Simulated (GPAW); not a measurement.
# Bands by layer and vacuum level of monolayer H-WTe2, part 5 of 5

Aim: the bands that angle-resolved photoemission would see on monolayer H-WTe2, and the vacuum level. Spin–orbit coupling is left out of the bands unless a step names it.

GPAW 26.7.0; DFT, PBEsol, PAW datasets of GPAW, plane waves, scalar-relativistic.

So far, gap on the k-mesh (eV): step 2 (the crystal that the slab is cut from) 0.942.

## (6) Other settings: mixer = [0.2, 10, 100]

This step: DFT, PBEsol, PAW datasets of GPAW, plane waves, scalar-relativistic; changed: mixer = [0.2, 10, 100] (GPAW 26.7.0).

Some settings are changed to see whether the read-outs move.

File run.py:

```python
import json
import numpy as np
from ase import Atoms
from ase.parallel import paropen
from gpaw import GPAW, PW, FermiDirac, Mixer, MixerDif, setup_paths

setup_paths.insert(0, '.')
atoms = Atoms(['Te', 'W', 'Te'],
              cell=[[3.479318, -0.0, 0.0], [-1.739659, 3.013178, 0.0], [0.0, 0.0, 18.587538]],
              scaled_positions=[[0.666667, 0.333333, 0.597547], [0.333333, 0.666667, 0.5], [0.666667, 0.333333, 0.402453]],
              pbc=(True, True, True))
params = dict(mode=PW(420),
              xc='PBEsol',
              kpts={'size': (12, 12, 1), 'gamma': True},
              occupations=FermiDirac(0.02),
              nbands=-8,
              maxiter=200,
              txt='gs.txt',
              mixer=Mixer(0.2, 10, 100))
atoms.calc = calc = GPAW(**params)
atoms.get_potential_energy()
ef = calc.get_fermi_level()
nk, ns = len(calc.get_ibz_k_points()), calc.get_number_of_spins()
out = dict(free=atoms.get_potential_energy(force_consistent=True), ef=ef, nel=calc.get_number_of_electrons(), cell=atoms.cell[:], frac=atoms.get_scaled_positions(wrap=False),
           eig=[[calc.get_eigenvalues(k, s) for k in range(nk)] for s in range(ns)], forces=atoms.get_forces(apply_constraint=False))
out['v'] = calc.get_electrostatic_potential().mean(axis=(0, 1))
dos = calc.dos(shift_fermi_level=False)
e = ef + np.arange(-30, 12, 0.05)
out['e'], out['dos'] = e - ef, dos.raw_dos(e, width=0.12)
with paropen('out.json', 'w') as f:
    json.dump(out, f, default=lambda a: a.tolist())
```

Started as:

```console
gpaw-setup -f PBEsol Te > setup.log
gpaw-setup -f PBEsol W > setup.log
OMP_NUM_THREADS=1 mpirun -n 4 gpaw python run.py > run.log
```

Numbers of over 12 decimals in the logs are rounded to 6 here.

Output:

```text
__  _  _
 | _ |_)|_||  |
 |__||  | ||/\| - 26.7.0

units:  Angstrom and eV
cores:  4
OpenMP: True

Versions:

Paths:

Git-hashes:

OMP_NUM_THREADS: 1

Environment variables:
  GPAW_CPUPY:          False
  GPAW_DEBUG:          False
  GPAW_MPI_BACKEND:    cgpaw
  GPAW_MPI_OPTIONS:    None
  GPAW_NO_C_EXTENSION: False
  GPAW_NO_GPU_MPI:     False
  GPAW_TRACE:          False
  GPAW_USE_GPUS:       False

Input parameters:
  mode=PW(ecut=420.0),
  kpts=MonkhorstPack(size=(12, 12, 1), gamma=True),
  maxiter=200,
  mixer=Pulay(name='pulay', nmaxold=10, beta=0.2, weight=100, sigma=0.015, g_ss=None),
  nbands=-8,
  occupations=Occupations(name='fermi-dirac', width=0.02, fixmagmom=False),
  xc=XC(name='PBEsol')

Diagonalizing LCAO Hamiltonian
Converting LCAO to pw mode

           Te

        W

           Te

Atoms  # Å, Bohr magnetons
|   | symbol |         x |        y |         z |    initial magnetic moments |
|---|--------|-----------|----------|-----------|-----------------------------|
| 0 |     Te |  1.739661 | 1.004392 | 11.106928 | ( 0.0000,  0.0000,  0.0000) |
| 1 |      W | -0.000002 | 2.008786 |  9.293769 | ( 0.0000,  0.0000,  0.0000) |
| 2 |     Te |  1.739661 | 1.004392 |  7.480610 | ( 0.0000,  0.0000,  0.0000) |

Unit cell  # Å
| periodic |         x |         y |         z |   lengths |     angles |
|----------|-----------|-----------|-----------|-----------|------------|
|      yes |  3.479318 | -0.000000 |  0.000000 |  3.479318 |  90.000000 |
|      yes | -1.739659 |  3.013178 |  0.000000 |  3.479318 |  90.000000 |
|      yes |  0.000000 |  0.000000 | 18.587538 | 18.587538 | 119.999998 |

Number of symmetries: 2
Symmetry operations  # r_c * U_cc + t_c -> r_c
|   | kind |            matrix            |
|---|------|------------------------------|
| 0 |  E   |  1, 0, 0,  0, 1, 0,  0, 0, 1 |
| 1 |  σ   |  1, 0, 0,  0, 1, 0,  0, 0,-1 |

BZ-sampling:
  Number of BZ points: 144
  Number of IBZ points: 74

  Monkhorst-Pack size: [12, 12, 1]
  Monkhorst-Pack shift: [0.041667, 0.041667, 0.0]

K-points  # in reciprocal-cell coordinates
|     |                                coordinates |     weight |
|-----|--------------------------------------------|------------|
|   0 | ( -0.00000000,  -0.00000000,   0.00000000) | 0.00694444 |
|   1 | ( -0.00000000,   0.08333333,   0.00000000) | 0.01388889 |
|   2 | ( -0.00000000,   0.16666667,   0.00000000) | 0.01388889 |
|   3 | ( -0.00000000,   0.25000000,   0.00000000) | 0.01388889 |
|   4 | ( -0.00000000,   0.33333333,   0.00000000) | 0.01388889 |
|   5 | ( -0.00000000,   0.41666667,   0.00000000) | 0.01388889 |
|   6 | ( -0.00000000,   0.50000000,   0.00000000) | 0.00694444 |
|   7 | (  0.08333333,  -0.41666667,   0.00000000) | 0.01388889 |
|   8 | (  0.08333333,  -0.33333333,   0.00000000) | 0.01388889 |
|   9 | (  0.08333333,  -0.25000000,   0.00000000) | 0.01388889 |
| ... |                                            |            |
|  73 | (  0.50000000,   0.50000000,   0.00000000) | 0.00694444 |

Plane wave coefficients: 3827
Cutoff: 420.0 eV

Spin-components: 1 (collinear spins)
Bands:           21
Projectors:      16
Spin-degeneracy: 2
Datatype:        complex128

  Storage: CPU
  Wave functions: 93_911_328 bytes (23_477_832 per core)
  Projectors: 102_855_264 bytes (25_713_816 per core)

Parallelization:
  kpt:    4
  domain: 1
  band:   1

Density:
  Valence electrons: 26.0
  Components: 1
  Grid points: [18 18 90]
  Charge: 0.0  # |e|

Potential:
  Grid points: [18 18 90]

species:
  Te:
    name:    Tellurium
    Z:       52.0
    valence: 6
    core:    46
    charge:  0.0  # [|e|]
    compensation charges:
      type: gauss
      rc: 0.36  # [Å]
      lmax: 2
    cutoffs:
      filter: 2.09  # [Å]
      core: 3.17  # [Å]
    projectors
    | kind |    occ | energy [eV] | rcut [Å] |
    |------|--------|-------------|----------|
    |   5s |  2.000 |     -15.132 |    1.180 |
    |   5p |  4.000 |      -5.970 |    1.196 |
    |    s |        |      12.080 |    1.180 |
    |    p |        |      21.241 |    1.196 |
    |    d |        |       0.000 |    1.238 |

    Using partial waves for Te as LCAO basis

  W:
    name:    Tungsten
    Z:       74.0
    valence: 14
    core:    60
    charge:  0.0  # [|e|]
    compensation charges:
      type: gauss
      rc: 0.40  # [Å]
      lmax: 2
    cutoffs:
      filter: 2.36  # [Å]
      core: 3.02  # [Å]
    projectors
    | kind |    occ | energy [eV] | rcut [Å] |
    |------|--------|-------------|----------|
    |   5s |  2.000 |     -78.864 |    1.344 |
    |   6s |  2.000 |      -5.730 |    1.344 |
    |   5p |  6.000 |     -43.252 |    1.355 |
    |   6p |  0.000 |      -1.338 |    1.355 |
    |   5d |  4.000 |      -4.526 |    1.228 |
    |    d |        |      22.686 |    1.228 |

    Using partial waves for W as LCAO basis

Reference energy: -808066.588330  # eV

eigensolver:
  PPCG
  Converge bands: occupied
  niter=2

density mixing:
  Pulay-Mixer
  Linear mixing parameters: 0.2
  Old densities: 10
  Fourier metric: weight=100, sigma=0.015

occupation numbers:
  Fermi-Dirac:
    width: 0.0200  # eV

poisson solver:
  ecut: 3360.0  # eV

xc functional:
  name: PBEsol with 2 nearest neighbor stencil

Initialization done in: 1.549 s

convergence criteria:
- Maximum [total energy] change in last 3 cyles: 0.0005 eV / valence electron
- Maximum integral of absolute [dens]ity change: 0.0001 electrons / valence electron
- Maximum integral of absolute [eigenst]ate change: 4e-08 eV^2 / valence electron
maximum number of iterations: 200

SCF iterations
|iter     |     time |      energy | eigst |  dens |
|---------|----------|-------------|-------|-------|
|iter:   1|       0s |  -20.162523 | -0.04 |       |
|iter:   2|       2s |  -19.927252 | -1.45 | -1.18 |
|iter:   3|       5s |  -19.860452 | -2.24 | -1.33 |
|iter:   4|       8s |  -19.818550 | -2.29 | -1.44 |
|iter:   5|      11s |  -19.817869 | -3.04 | -1.88 |
|iter:   6|      14s |  -19.817864c| -3.33 | -2.38 |
|iter:   7|      17s |  -19.817056c| -3.86 | -2.58 |
|iter:   8|      20s |  -19.817051c| -4.87 | -3.48 |
|iter:   9|      23s |  -19.817052c| -5.53 | -3.73 |
|iter:  10|      26s |  -19.817052c| -6.15 | -4.48c|
|iter:  11|      28s |  -19.817052c| -6.59 | -4.53c|
|iter:  12|      31s |  -19.817052c| -7.03 | -4.93c|
|iter:  13|      34s |  -19.817052c| -7.41c| -5.45c|

Converged in 13 steps
SCF loop duration: 37.069 s (2.851 s/step)
Energy contributions relative to reference atoms: (reference = -808066.588330)

Energy contributions:
  Kinetic:          24.077948
  Coulomb:         -23.314767
  Zero:              0.073943
  External:          0.000000
  Xc:              -20.654176
  Entropy:          -0.000000
  Spinorbit:         0.000000
  ----------------------------
  Free energy:     -19.817052
  Extrapolated:    -19.817052

dipole moment: (3.114552, -1.798298, -0.000512)  # |e|*Ang

Fermi level: 0.971
Eigenvalues  # (at kpt = [-0.000, -0.000, 0.000])
| band index |      eig [eV] | occ [0-2] |
|------------|---------------|-----------|
|          0 |       -73.360 |     2.000 |
|        ... |               |           |
|          5 |       -11.825 |     2.000 |
|          6 |        -5.541 |     2.000 |
|          7 |        -1.903 |     2.000 |
|          8 |        -1.537 |     2.000 |
|          9 |        -1.537 |     2.000 |
|         10 |        -0.573 |     2.000 |
|         11 |        -0.573 |     2.000 |
|         12 |        -0.420 |     2.000 |
|         13 |         3.566 |     0.000 |
|         14 |         3.566 |     0.000 |
|         15 |         3.862 |     0.000 |
|         16 |         3.862 |     0.000 |
|         17 |         4.269 |     0.000 |
|         18 |         4.741 |     0.000 |
|         19 |         5.341 |     0.000 |
|         20 |         6.329 |     0.000 |

Gap: 1.252 eV
Transition (v -> c):
  (s=0, k=52, n=12, [0.33, 0.33, 0.00]) -> (s=0, k=52, n=13, [0.33, 0.33, 0.00])
No difference between direct/indirect transitions

Forces  # eV/Ang
|        x |        y |        z |
|----------|----------|----------|
| -0.00003 |  0.00002 | -0.01020 |  # Te   0
|  0.00005 | -0.00003 |  0.00000 |  # W    1
| -0.00003 |  0.00002 |  0.01020 |  # Te   2

Force computation time: 0.171  # s
```

Run time: 41 s. Hardware: 4 MPI ranks of Arm Neoverse V1, shared host.

Numbers from this step:

* Fermi energy: 0.9713 eV

The DOS has structure finer than the step of the table below, so its rows give means over 1 eV, whole bins alone (the curve runs from -14.5 to 4.73 eV). Peaks (eV: height): -4.9: 3.69, -3.7: 3.85, -2.5: 3.48, -1.7: 4.51, -0.5: 3.60, 2.1: 5.95, 3.9: 4.03.

The DOS by E, zero at the valence-band maximum; means over each step:

```
E (eV)  DOS (states/eV/cell)
   -13                 0.376
   -12                  1.01
   -11                  2.33
   -10                 0.278
    -9                     0
    -8                     0
    -7                     0
    -6                 0.625
    -5                  2.15
    -4                  2.11
    -3                  2.32
    -2                  2.93
    -1                  2.91
     0                 0.942
     1                 0.485
     2                  3.72
     3                  1.93
     4                  2.68
```

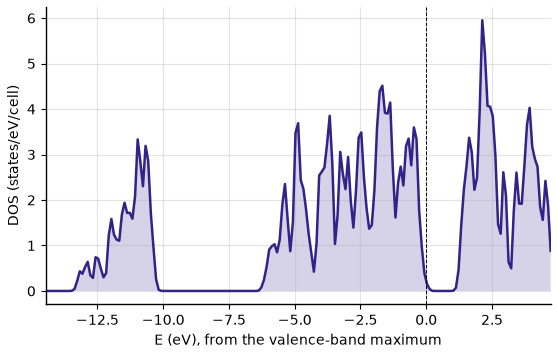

DOS, plotted against E.

Side by side:

```
                                                                quantity  this run  base run  difference
                                   ionisation potential, upper face (eV)    4.7583    4.7584     -1.0e-4
upper vacuum level less the lowest empty level (Kohn–Sham affinity) (eV)    3.5063    3.5064     -1.0e-4
                                                  gap on the k-mesh (eV)    1.2520    1.2520     -7.9e-6
```

The ionisation potential, upper vacuum level less the lowest empty level (Kohn–Sham affinity) and gap on the k-mesh move by 0.00 eV at most against the base run, and the converged energy is the same to the last digits.

## (7) What came out

```yaml
ionisation_potential: 4.76 eV
electron_affinity_kohn_sham: 3.51 eV
```

In words: The valence top of monolayer H-WTe2 lies 4.76 eV below the vacuum and the lowest empty level 3.51 eV. The gap on the path is direct at K. The scalar-relativistic gap is 0.31 eV wider than in the crystal as given, the usual direction, since the bands that disperse along the stacking narrow in few sheets; relaxation of the sheet may add to it. The structure comes from a computed Materials Project entry, not from a measurement. This polytype is metastable: WTe2 sheets take the distorted T′ form. Spin–orbit coupling is left out, which matters for the heavy atoms here. The affinity uses the Kohn–Sham gap, which is too small, so the true affinity is lower and the true ionisation potential usually higher.

[Logs are printed without paths, hosts, clocks, repeated set-up lines and the standing remarks that a program may print on its own settings, such as how far it seeks lower states.]

[Hosts, paths, dates, database ids (printed as entryN), source tags and the programs' standing remarks are cut or masked in the printed files.]

[Maps of the electrostatic potential energy from the unnamed code leave out the sawtooth potential of an applied field or a dipole correction, so their vacuum need not be flat; work functions include it.]
